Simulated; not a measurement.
# Angle-resolved view of trilayer T-MgBr2, part 2 of 2

Wanted: the bands by layer, the work function or ionisation potential, and valence spectra of trilayer T-MgBr2.

DFT, PBEsol, plane-wave PAW, default files, scalar-relativistic.

So far, gap on the k-mesh (eV): step 2 (relaxation) 4.60.

## (3) Layer-resolved bands, DOS and potential

This is the main run. States are solved along the surface zone's path and weighed by where they lie along the normal, since photoemission sees the top layers.

Contents of input.yaml:

```yaml
crystal:
  lattice:
    - [3.772558904, 0.0, 0.0]
    - [-1.886279452, 3.2671318482, 0.0]
    - [0.0, 0.0, 30.65]
  atoms:
    - { symbol: Br, position: [0.3333333333, 0.6666666667, 0.7474259115] }
    - { symbol: Mg, position: [0.0, 0.0, 0.6980846046] }
    - { symbol: Br, position: [0.6666666667, 0.3333333333, 0.6489138017] }
    - { symbol: Br, position: [0.3333333333, 0.6666666667, 0.5490996379] }
    - { symbol: Mg, position: [0.0, 0.0, 0.5] }
    - { symbol: Br, position: [0.6666666667, 0.3333333333, 0.4509003621] }
    - { symbol: Br, position: [0.3333333333, 0.6666666667, 0.3510861983] }
    - { symbol: Mg, position: [0.0, 0.0, 0.3019153954] }
    - { symbol: Br, position: [0.6666666667, 0.3333333333, 0.2525740885] }
kpoints:
  mp_grid: { grid: [12, 12, 1] }
scf:
  occupations: { method: fermi_dirac, width: 0.02 }
  n_extra_bands: 13
hamiltonian:
  xc: pbesol
  pseudopotentials: { kind: paw }
output:
  forces: true
  write_potential: true
  volumetric_format: []
  efg: { contact_densities: true }
  dos:
    projected: true
    de: 0.05
    e_range: [-30, 12]
    method: { smearing: { sigma: 0.12, scheme: gaussian } }
  eigenstates:
    kpoints:
      - [0.33333333, 0.33333333, 0.0]
      - [0.31666667, 0.31666667, 0.0]
      - [0.3, 0.3, 0.0]
      - [0.28333333, 0.28333333, 0.0]
      - [0.26666667, 0.26666667, 0.0]
      - [0.25, 0.25, 0.0]
      # [... 40 more points ...]
      - [0.36666667, 0.26666667, 0.0]
      - [0.35, 0.3, 0.0]
    e_range: [-8.0, 6.0]
    unfold:
      supercell_matrix: [[1, 0, 0], [0, 1, 0], [0, 0, 1]]
      layers:
        axis: 3
        edges: [0.122068, 0.326501, 0.426072, 0.573928, 0.673498, 0.877931]
```

Run with:

```bash
dft run input.yaml --threads 4 --pin off --max-ram 12288MiB --backend cpu --events-out ev --progress --plain --runs-dir out
```

Numbers of over 12 decimals in the logs are rounded to 6 here.

The log of the run:

```text
[...]
Crystal: 9 atoms, lattice volume = 377.775 Å³
Basis set: ecut = 420 eV, 7375 PW (Γ), exchange–correlation on 54×54×432 points (8 copies of the dense FFT grid, shifted against one another)
Bands: 49, of which v1, the nominal top of the filled ones, is band 36 counted from 1 (35 counted from 0)
Symmetry: 12 space group operations
[...]
k-points: 19 of 144
[...]
SCF iter   1: F=—  HF=-22168.482163 eV  |F-HF|=—  |Δ(HF+E_count)|=         —  Δρ=1.56e-3  dr2=9.82e-3  ethr=1.77e-3  ⟨swp⟩=12.0  Hψ=5504  notcnv=0  defer=18
[...]
SCF iter   7: F=-22168.483602 eV  HF=-22168.483602 eV  |F-HF|=3.63e-9  |Δ(HF+E_count)|=   1.24e-8  Δρ=1.94e-6  dr2=3.19e-8  ethr=1.39e-10  ⟨swp⟩=26.5  Hψ=8209  notcnv=0
SCF 1 converged in 7 iterations: F = -22168.483602 eV  dr2 = 3.19e-8
[...]
NSCF: frozen V_eff on 48 k-points
SCF converged after 7 iterations
Free energy (F): -22168.483602 eV
[...]
Internal energy: -22168.483602 eV  (E = F + TS)
E sigma→0 (E₀):  -22168.483602 eV
Fermi energy:    1.282294 eV
[...]
--- Forces (eV/Å), atoms counted from 1 ---
  atom   1  Br    -0.00000000     0.00000000     0.05307623
  atom   2  Mg     0.00000000     0.00000000     0.03842438
  atom   3  Br    -0.00000000    -0.00000000     0.02840737
  atom   4  Br     0.00000000     0.00000000    -0.01032339
  atom   5  Mg    -0.00000000     0.00000000     0.00000000
  atom   6  Br     0.00000000    -0.00000000     0.01032339
  atom   7  Br    -0.00000000     0.00000000    -0.02840737
  atom   8  Mg     0.00000000     0.00000000    -0.03842438
  atom   9  Br    -0.00000000    -0.00000000    -0.05307623
  max |Σ_I F_I| component: 3.70e-17 eV/Å
--- PAW observables at the nuclei: V_zz in 10²¹ V/m², potentials from the cell's mean, atoms counted from 1 ---
  atom   1  Br V_zz =    -2.348085   η = 0.0000   by run symmetry: allowed
            electrostatic potential = -4901.707457 V   contact ρ = 292711.384940 e/Å³
  atom   2  Mg V_zz =    +0.050866   η = 0.0000   by run symmetry: allowed
            electrostatic potential = -1094.534986 V   contact ρ = 7762.117778 e/Å³
  atom   3  Br V_zz =    -2.588891   η = 0.0000   by run symmetry: allowed
            electrostatic potential = -4901.680500 V   contact ρ = 292711.988568 e/Å³
  atom   4  Br V_zz =    -2.666996   η = 0.0000   by run symmetry: allowed
            electrostatic potential = -4901.681173 V   contact ρ = 292711.973951 e/Å³
  atom   5  Mg V_zz =    +0.065981   η = 0.0000   by run symmetry: allowed
            electrostatic potential = -1094.536476 V   contact ρ = 7762.133883 e/Å³
  atom   6  Br V_zz =    -2.666996   η = 0.0000   by run symmetry: allowed
            electrostatic potential = -4901.681173 V   contact ρ = 292711.973951 e/Å³
  atom   7  Br V_zz =    -2.588891   η = 0.0000   by run symmetry: allowed
            electrostatic potential = -4901.680500 V   contact ρ = 292711.988568 e/Å³
  atom   8  Mg V_zz =    +0.050866   η = 0.0000   by run symmetry: allowed
            electrostatic potential = -1094.534986 V   contact ρ = 7762.117778 e/Å³
  atom   9  Br V_zz =    -2.348085   η = 0.0000   by run symmetry: allowed
            electrostatic potential = -4901.707457 V   contact ρ = 292711.384940 e/Å³
--- Band table (eV; the first three rows and the last of 19) ---
  k-point 0: bands = [... 32 lower, -1.0835, -1.0750, -1.0538, -1.0538, 3.5444, 3.9401, 4.4671, 4.9077, ... 9 higher]
  k-point 1: bands = [... 32 lower, -1.1765, -1.1083, -1.0712, -1.0248, 3.8780, 4.2188, 4.6989, 5.2208, ... 9 higher]
  k-point 2: bands = [... 32 lower, -1.2739, -1.1889, -1.1363, -1.0822, 4.5833, 4.7805, 5.0833, 5.7777, ... 9 higher]
  k-point 18: bands = [... 32 lower, -1.8308, -1.8308, -1.5636, -1.5636, 4.9064, 5.2871, 5.6996, 6.4773, ... 9 higher]
```

Wall time 10 s (4 threads of AMD EPYC 9R14 (Zen 4), shared host); peak memory 1.1 GiB.

This step gave:

```yaml
free_energy: -22168.4836 eV
fermi_energy: 1.282 eV
gap_on_the_k_mesh: 4.569 eV
zero_of_energy: valence-band maximum
share_of_occupied_states_in_no_projected_shell: 0.0118 of the occupied states in the window
ionisation_potential_upper_face: 7.233 eV
ionisation_potential_lower_face: 7.233 eV
```

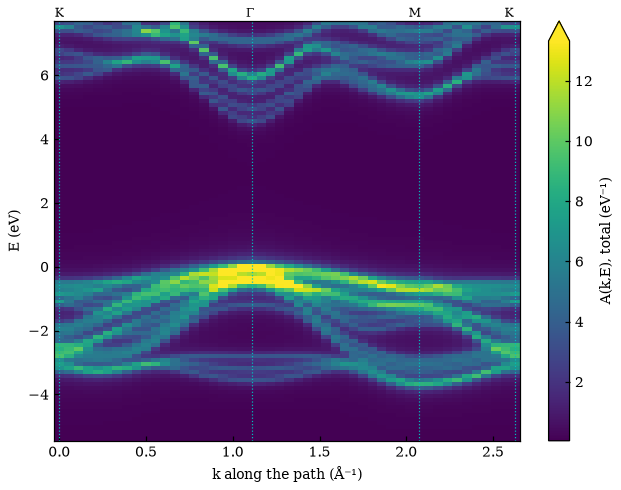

A(k,E), total over k along the path and E. Zero: valence-band maximum.

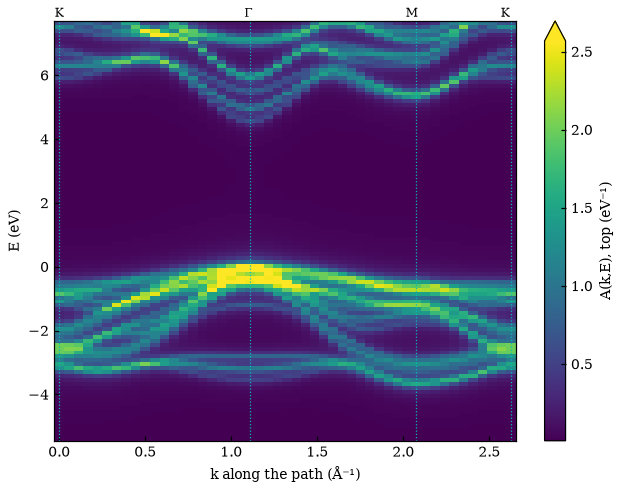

A(k,E), top over k along the path and E. Zero: valence-band maximum.

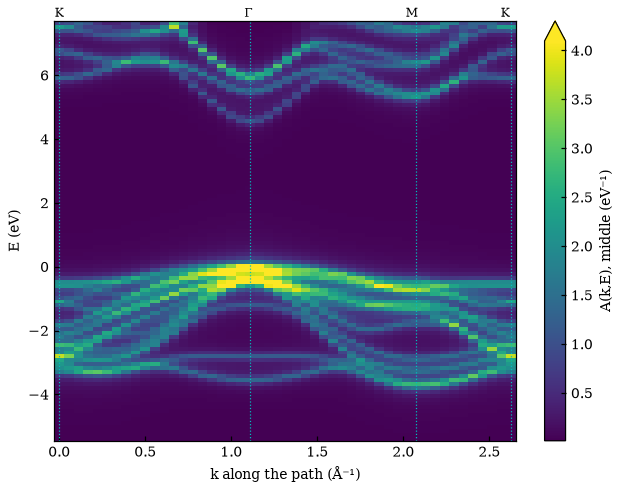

A(k,E), middle over k along the path and E. Zero: valence-band maximum.

Peaks of A(k,E) at the labelled points: for each region the eleven nearest the zero at most, each over 6 % of that point's highest, and the highest may be left out; weight and spread sum the levels within three half widths or 0.3 eV, so near peaks share levels. Peaks of the spectral function, the first 40 of 96 rows:

```csv
point,weight on,E (eV),A (1/eV),weight near the peak,rms spread of levels (eV)
K,total,-3.09,7.495,5,0.166
K,total,-2.81,9.451,5,0.147
K,total,-2.63,9.892,6,0.152
K,total,-2.47,9.081,4,0.092
K,total,-2.13,5.479,2,0.086
K,total,-1.95,5.798,3,0.127
K,total,-1.11,7.407,2,0
K,total,-0.81,7.877,6,0.234
K,total,-0.55,7.41,4,0.134
K,total,5.93,3.479,1,0
K,total,6.31,3.635,1,0
K,top,-3.11,1.579,0.773,0.139
K,top,-2.63,2.333,1.201,0.131
K,top,-2.47,2.092,1.008,0.092
K,top,-2.13,1.032,0.432,0.084
K,top,-1.97,1.289,0.561,0.112
K,top,-1.11,1.405,0.362,0
K,top,-0.81,2.105,1.221,0.207
K,top,-0.55,1.159,0.859,0.124
K,top,5.93,0.597,0.158,0
K,top,6.31,1.213,0.355,0
K,top,6.73,0.77,0.209,0
K,middle,-3.23,2.303,0.953,0.102
K,middle,-3.01,2.283,1.966,0.181
K,middle,-2.83,3.81,1.469,0.106
K,middle,-2.45,2.848,0.801,0.053
K,middle,-2.13,1.985,0.484,0.028
K,middle,-1.83,1.752,0.459,0.022
K,middle,-1.11,2.503,0.734,0
K,middle,-0.53,2.715,0.867,0.062
K,middle,5.93,1.323,0.405,0
K,middle,6.73,1.401,0.421,0
K,middle,7.51,2.251,0.695,0
Γ,total,-3.53,3.533,1,0
Γ,total,-3.21,3.705,1,0
Γ,total,-2.81,3.495,1,0
Γ,total,-1.21,3.758,1,0
Γ,total,-0.41,18.85,9,0.153
Γ,total,-0.07,21.59,9,0.128
Γ,total,4.57,3.491,1,0
```

The DOS has structure finer than the step of the table below, so its rows give means over 2 eV, whole bins alone (the curve runs from -15.7 to 8.08 eV). Peaks (eV: height): total -13.1: 26.2, -3.1: 11.6, -0.5: 21.0, 7.6: 9.51; Br 4p -3.1: 9.54, -0.5: 20.7; Mg 3s -13.6: 0.964, -3.2: 1.73, 5.7: 2.18, 6.1: 3.68; Br 4s -13.1: 25.8; Mg 3p* 7.6: 8.89.

* holds the states left over by the projection beside any projected weight of its own. Table of DOS by E, zero at the valence-band maximum; means over each step; values in states/eV/cell:

| E (eV) | total | Br 4p | Mg 3s | Br 4s | Mg 3p* |
| --- | --- | --- | --- | --- | --- |
| -14 | 5.21 | 0.0350 | 0.308 | 4.86 | 1.4e-4 |
| -12 | 0.788 | 0.00259 | 0.00613 | 0.779 | 1.2e-5 |
| -10 | 0 | 0 | 0 | 0 | 0 |
| -8 | 0 | 0 | 0 | 0 | 0 |
| -6 | 0 | 0 | 0 | 0 | 0 |
| -4 | 2.96 | 2.40 | 0.446 | 0.0868 | 0.0257 |
| -2 | 8.07 | 7.70 | 0.128 | 0.0637 | 0.177 |
| 0 | 6.97 | 6.87 | 0.0116 | 0.0100 | 0.0816 |
| 2 | 0 | 0 | 0 | 0 | 0 |
| 4 | 0.0459 | 0.00714 | 0.0263 | 0.00937 | 0.00308 |
| 6 | 4.50 | 0.595 | 1.60 | 0.154 | 2.15 |

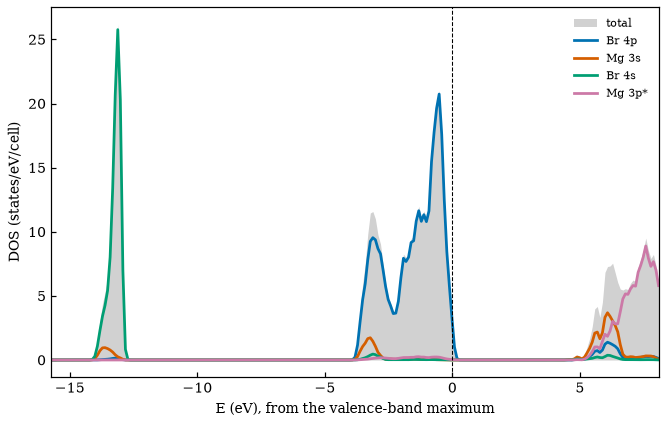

DOS, plotted against E.

This run's widths, added to any smearing of the DOS itself: Gaussian 0.6 eV, Lorentzian 0.1 eV plus 0.08 an eV of depth. The intensity by binding energy, zero at the valence-band maximum; values in % of the maximum within 13 eV:

| binding energy (eV) | 21.2 eV | 40.8 eV | 1486.7 eV | 5414.7 eV |
| --- | --- | --- | --- | --- |
| -1 | 1.72 | 1.75 | 1.86 | 1.57 |
| 0 | 36.5 | 35.6 | 36.8 | 28.5 |
| 1 | 85.6 | 86.5 | 85.6 | 66.1 |
| 2 | 44.5 | 44.5 | 45.2 | 35.4 |
| 3 | 45.5 | 47.3 | 48.9 | 40.4 |
| 4 | 8.75 | 9.10 | 9.77 | 8.25 |
| 5 | 1.40 | 1.53 | 1.85 | 1.85 |
| 6 | 0.638 | 0.759 | 1.13 | 1.38 |
| 7 | 0.376 | 0.526 | 1.01 | 1.45 |
| 8 | 0.250 | 0.457 | 1.14 | 1.81 |
| 9 | 0.180 | 0.490 | 1.53 | 2.60 |
| 10 | 0.136 | 0.663 | 2.44 | 4.32 |
| 11 | 0.106 | 1.20 | 4.92 | 8.88 |
| 12 | - | 3.50 | 15.1 | 27.5 |
| 13 | - | 12.5 | 54.9 | 100 |
| 14 | - | 6.98 | 29.7 | 54.0 |
| 15 | - | 1.86 | 7.80 | 14.2 |

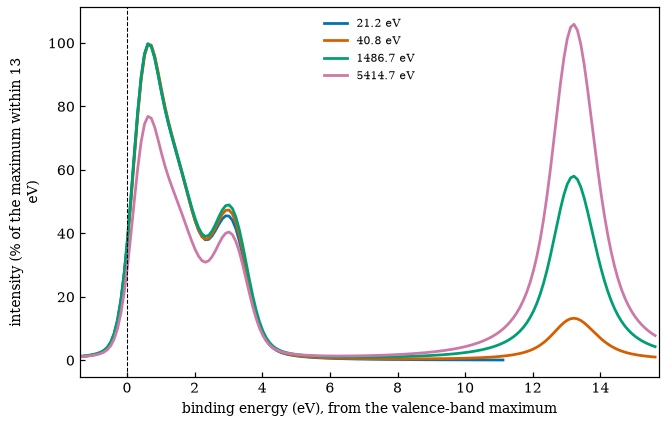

Intensity, plotted against binding energy.

Maxima picked by a test of local sharpness, so broad peaks and shoulders can be missing; peaks within 0.45 eV of a curve's cut are left out. Valence peaks, by row:

| photon energy (eV) | binding energy (eV) | height (% of the maximum within 13 eV) | main shell | its share (%) |
| --- | --- | --- | --- | --- |
| 21.2 | 2.943 | 45.66 | Br 4p | 99.58 |
| 21.2 | 0.6429 | 100 | Br 4p | 99.98 |
| 40.8 | 13.19 | 13.27 | Br 4s | 92.16 |
| 40.8 | 2.993 | 47.5 | Br 4p | 93.71 |
| 40.8 | 0.6429 | 100 | Br 4p | 99.55 |
| 1487 | 13.19 | 58.1 | Br 4s | 98.83 |
| 1487 | 2.993 | 49.09 | Br 4p | 92.41 |
| 1487 | 0.6429 | 100 | Br 4p | 99.48 |
| 5415 | 13.19 | 106 | Br 4s | 99.48 |
| 5415 | 2.993 | 40.48 | Br 4p | 85.95 |
| 5415 | 0.6429 | 77.09 | Br 4p | 98.88 |

The planar mean, electrostatic potential oscillates, so the rows of the table below give means over windows of 2 Å about each position, cut where the curve ends. Its maxima inside the range that stand out by 2 % of the span (Å: eV): 8.7: -0.939, 9.9: -0.885, 12.3: 6.56, 14.6: -0.994, 16.0: -0.994, 18.3: 6.56, 20.7: -0.885, 22.0: -0.939. Its minima: 7.8: -7.64, 9.2: -5.70, 10.6: -7.60, 13.9: -7.67, 15.3: -5.73, 16.7: -7.67, 20.0: -7.60, 21.4: -5.70, 22.8: -7.64.

From the valence-band maximum. The planar mean, electrostatic potential by z; means over each step:

| z (Å) | planar mean, electrostatic potential (eV) |
| --- | --- |
| 0 | 7.23 |
| 2 | 7.23 |
| 4 | 7.23 |
| 6 | 6.54 |
| 8 | -3.74 |
| 10 | -4.60 |
| 12 | 3.72 |
| 14 | -3.53 |
| 16 | -4.54 |
| 18 | 3.38 |
| 20 | -3.27 |
| 22 | -4.35 |
| 24 | 3.25 |
| 26 | 7.22 |
| 28 | 7.23 |
| 30 | 7.23 |

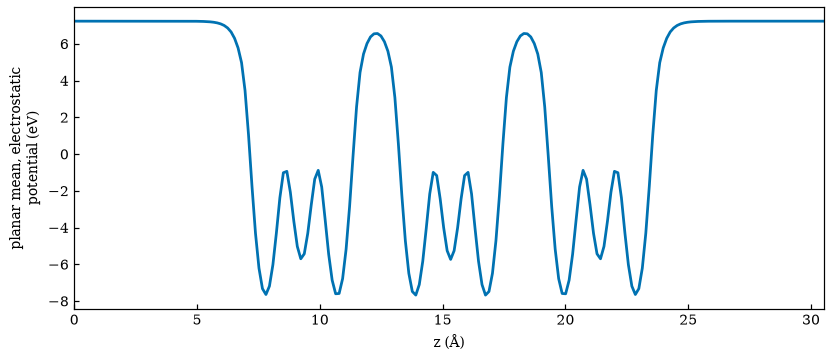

Planar mean, electrostatic potential against z.

The intensity has structure finer than the step of the table below, so its rows give means over 2 eV, whole bins alone (the curve runs from -15.7 to 1.38 eV). Peaks (eV: height): Br K-beta valence -1.0: 99.9; Br K-beta valence, E along x -1.1: 99.2; Br K-beta valence, E along y -1.1: 99.2; Br K-beta valence, E along z -0.9: 102; Br L3-N1 -13.2: 100.0.

Shapes are the site's partial DOS without matrix elements, which overweights lines from ligand s bands. Table of intensity by emission energy less the core level's binding energy, zero at the valence-band maximum; means over each step; values in % of the unpolarised maximum:

| emission energy less the core level's binding energy (eV) | Br K-beta valence | Br K-beta valence, E along x | Br K-beta valence, E along y | Br K-beta valence, E along z | Br L3-N1 | Mg L2,3 |
| --- | --- | --- | --- | --- | --- | --- |
| -14 | 1.78 | 1.73 | 1.73 | 1.88 | 68.4 | 17.7 |
| -12 | 2.43 | 2.40 | 2.40 | 2.50 | 51.9 | 5.88 |
| -10 | 3.60 | 3.61 | 3.61 | 3.57 | 11.5 | 0.947 |
| -8 | 6.28 | 6.35 | 6.35 | 6.15 | 4.48 | 0.528 |
| -6 | 14.0 | 14.3 | 14.3 | 13.6 | 2.55 | 0.837 |
| -4 | 42.9 | 43.7 | 43.7 | 41.2 | 3.25 | 34.4 |
| -2 | 87.0 | 87.7 | 87.7 | 85.4 | 2.87 | 16.2 |
| 0 | 72.6 | 70.6 | 70.6 | 76.4 | 1.18 | 1.60 |

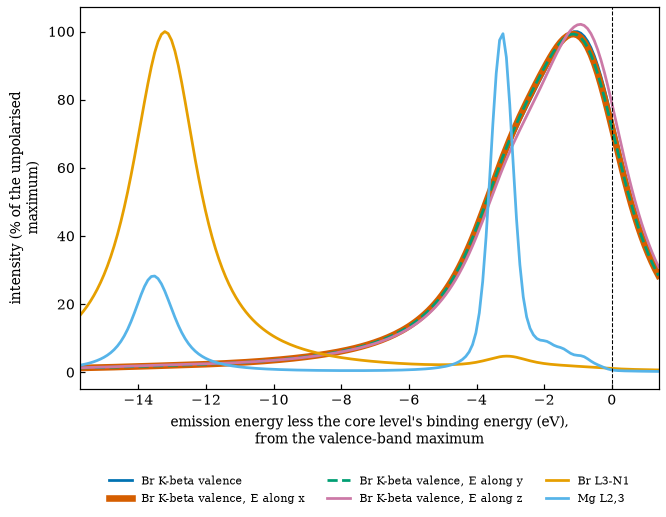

Intensity against emission energy less the core level's binding energy.

The spectra weight each projected shell by its atomic cross section (Dirac–Hartree–Slater) and angular factor, for linear light with the analyser at 0° from the polarisation. Broadening, on top of any smearing of the DOS itself: a Gaussian of 0.6 eV and a Lorentzian of 0.1 eV plus 0.08 times the binding energy (full widths), Fermi edge at 20 K. Each atom is damped by exp[−depth/(λ cos θ)], θ = 0° from the normal, λ from the universal curve. Curves are cut 10 eV under the photon energy, above any shell that the free atom's threshold puts out of reach, or at the lower edge of the window: 11.2 eV at 21.2 eV, 15.7 eV at 40.8 eV, 15.7 eV at 1486.7 eV and 15.7 eV at 5414.7 eV. A star in tables and legends marks shells that hold the states left over by the projection (1.2 % of the filled ones), a stand-in for orbitals that the files don't project on. Dipole terms alone, which is rough above 3 keV; no background, satellites or final-state effects.

Share of each shell in the spectrum's area (%), by photon energy:

```csv
shell,21.2 eV,40.8 eV,1486.7 eV,5414.7 eV
Br 4s,0.0,10.4,35.5,56.8
Br 4p,99.8,87.2,63.7,42.6
Mg 3s,0.1,2.2,0.8,0.6
```

Regions along c: top from 20.6 to 26.9 Å, middle from 13.1 to 17.6 Å.

States with weight above 0.08 nearest the zero at K of the zone, within the window kept, -3.7 to 7.7 eV (levels that the program groups as degenerate share a row):

| E (eV) | weight, total | weight, top | weight, middle |
| --- | --- | --- | --- |
| -3.04 | 1.00 | 0.20 | 0.37 |
| -2.83 | 2.00 | 0.19 | 1.01 |
| -2.64 | 2.00 | 0.54 | 0.07 |
| -2.46 | 2.00 | 0.47 | 0.73 |
| -2.14 | 1.00 | 0.16 | 0.47 |
| -1.97 | 1.00 | 0.27 | 0.01 |
| -1.83 | 1.00 | 0.13 | 0.45 |
| -1.11 | 2.00 | 0.36 | 0.73 |
| -0.81 | 2.00 | 0.59 | 0.05 |
| -0.54 | 2.00 | 0.27 | 0.82 |

States with weight above 0.08 nearest the zero at Γ of the zone, within the window kept, -3.7 to 7.7 eV (levels that the program groups as degenerate share a row):

| E (eV) | weight, total | weight, top | weight, middle |
| --- | --- | --- | --- |
| -2.82 | 1.00 | 0.23 | 0.35 |
| -1.22 | 1.00 | 0.20 | 0.30 |
| -0.62 | 1.00 | 0.29 | 0.04 |
| -0.47 | 2.00 | 0.12 | 1.25 |
| -0.41 | 2.00 | 0.46 | 0.05 |
| -0.36 | 2.00 | 0.39 | 0.63 |
| -0.12 | 2.00 | 0.32 | 1.12 |
| -0.06 | 2.00 | 0.58 | 0.03 |
| -0.05 | 1.00 | 0.14 | 0.39 |
| -0.03 | 2.00 | 0.32 | 0.72 |

States with weight above 0.08 nearest the zero at M of the zone, within the window kept, -3.7 to 7.7 eV (levels that the program groups as degenerate share a row):

| E (eV) | weight, total | weight, top | weight, middle |
| --- | --- | --- | --- |
| -1.33 | 1.00 | 0.08 | 0.58 |
| -1.23 | 1.00 | 0.26 | 0.02 |
| -1.15 | 1.00 | 0.20 | 0.36 |
| -1.14 | 1.00 | 0.24 | 0.30 |
| -0.81 | 1.00 | 0.20 | 0.20 |
| -0.70 | 1.00 | 0.25 | 0.10 |
| -0.70 | 1.00 | 0.13 | 0.49 |
| -0.66 | 1.00 | 0.17 | 0.48 |
| -0.53 | 1.00 | 0.27 | 0.02 |
| -0.45 | 1.00 | 0.12 | 0.44 |

The largest force component on a free atom is 0.053 eV/Å, a little over the usual target of 0.03 eV/Å.

## (4) Summary of results

```json
{
  "ionisation potential": "7.23 eV",
  "electron affinity (Kohn–Sham)": "2.66 eV"
}
```

**Reading.** The valence top of trilayer T-MgBr2 lies 7.23 eV below the vacuum and the lowest empty level 2.66 eV. The gap on the path is indirect, from a point between K and Γ to Γ. At 21.2 eV the valence spectrum has its highest listed peaks within 10.8 eV at 0.6 eV (Br 4p) and 2.9 eV (Br 4p). At 1486.7 eV the valence spectrum has its highest listed peaks within 13 eV at 0.6 eV (Br 4p) and 3.0 eV (Br 4p). The shell named is the one with most of the intensity, cross sections included, not always the one with most states there. In the main run, from 1486.7 eV towards hard X-rays the Br 4s share grows by 21 points, as its cross section falls more slowly with photon energy than those of the shells it gains on. The affinity uses the Kohn–Sham gap, which is too small, so the true affinity is lower and the true ionisation potential usually higher.

[Logs are printed without paths, hosts, clocks, repeated set-up lines and the standing remarks that a program may print on its own settings, such as how far it seeks lower states.]

[Hosts, paths, dates, database ids (printed as entryN), source tags and the programs' standing remarks are cut or masked in the printed files.]

[Maps of the electrostatic potential energy from the program leave out the sawtooth potential of an applied field or a dipole correction, so their vacuum need not be flat; work functions include it.]
